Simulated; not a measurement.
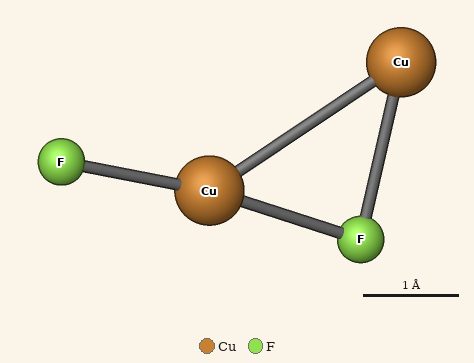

The structure as given in the input (ball-and-stick view, seen at an oblique angle). Sticks mark near contacts.

# Single-point calculation, with input and output: Cu₂F₂

Cu₂F₂, multiplicity 3, computed with UKS PBE0-D4/def2-SVP.

The geometry comes from this level: PBE-D4/def2-SVP.

The input
```yaml
crystal:
  periodic: [false, false, false]
  atoms:
    - {symbol: Cu, position_ang: [0.368630, 0.470349, 0.086976]}
    - {symbol: Cu, position_ang: [-1.310489, -1.330805, -0.202608]}
    - {symbol: F, position_ang: [0.335319, 2.141578, 0.614405]}
    - {symbol: F, position_ang: [0.606540, -1.281123, -0.498782]}
basis:
  gaussian: {orbitals: def2-SVP, initial_orbitals: start.molden}
magnetization: {spin_polarized: true, initial_magnetization: 2}
hamiltonian: {xc: pbe0, dispersion: d4}
output: {orbitals: {seedname: orbitals}}
```

Machine: 4 threads of Arm Neoverse V2, 23 GiB of memory available, shared host.

Command:
```bash
dft run in.yaml --threads 4 --pin off --events-out ev --progress --plain --max-ram 3916MiB
```

Log
```
Functional definition: PBE0
  name "PBE0"
  cite "Adamo & Barone, J. Chem. Phys. 110, 6158 (1999) doi:10.1063/1.478522"
  cite "Perdew, Burke & Ernzerhof, Phys. Rev. Lett. 77, 3865 (1996) doi:10.1103/PhysRevLett.77.3865"
  parent pbe
  parameter a = 0.25
  parameter kappa = 0.804
  parameter beta = 0.06672455060314922
  exchange = (1 - a)*pbe_x(kappa = kappa, mu = beta*pi^2/3) + a*exact_x
  correlation = pbe_c(beta = beta)
955 factors; integrals over basis functions are off by at most 7.5e-4 eV
mean field evaluation 1: about -94678.8954 eV, gradient 5.3e0 eV
mean field evaluation 2: about -94679.1745 eV, gradient 8.9e-1 eV
mean field evaluation 4: about -94679.3346 eV, gradient 4.6e-1 eV
mean field evaluation 8: about -94679.3377 eV, gradient 2.1e-3 eV
mean field evaluation 16: about -94679.0257 eV, gradient 6.0e0 eV
mean field evaluation 32: about -94679.3377 eV, gradient 1.3e-2 eV
mean field evaluation 64: about -94679.1395 eV, gradient 7.0e0 eV
mean field -94679.33769091 eV, -3479.4014841808 hartree, gradient 1.9e-5 eV, S^2 2.018562; 6 other end points of the search recorded, 0 dependent functions left out
reference -94679.33773764 eV, -3479.4014858980 hartree; 39, 37 occupied and 51, 53 virtual orbitals, 955 factors
Total energy: -94679.40297363 eV, -3479.4038832765 hartree
```

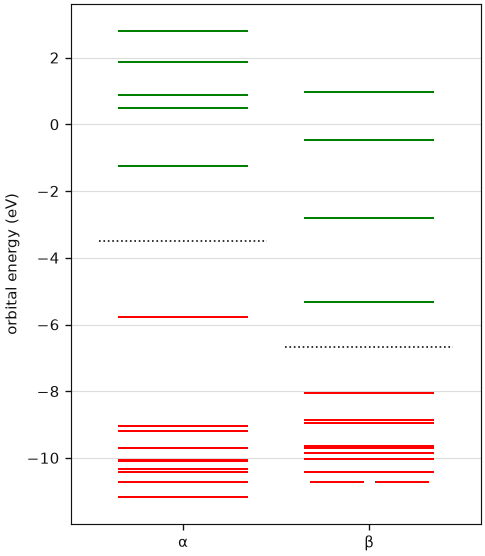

Orbital energies near the frontier for α and β spins; the dotted line parts filled from empty levels, and levels within 0.02 eV of each other stand side by side. α: highest filled −5.77 eV, lowest empty −1.23 eV, 4.54 eV apart; β: highest filled −8.04 eV, lowest empty −5.31 eV, 2.73 eV apart.

Summary

- outcome: converged
- total energy: −94679.4030 eV
- mean-field energy: −94679.3377 eV
- dispersion energy: −0.0652 eV
- ⟨S²⟩: 2.019
- SCF solution under orbital rotations: stable
- HOMO (either spin): −5.77 eV
- LUMO (either spin): −5.31 eV
- wall time: 5.5 s (CPU time 21 s)
- peak memory: 0.32 GiB
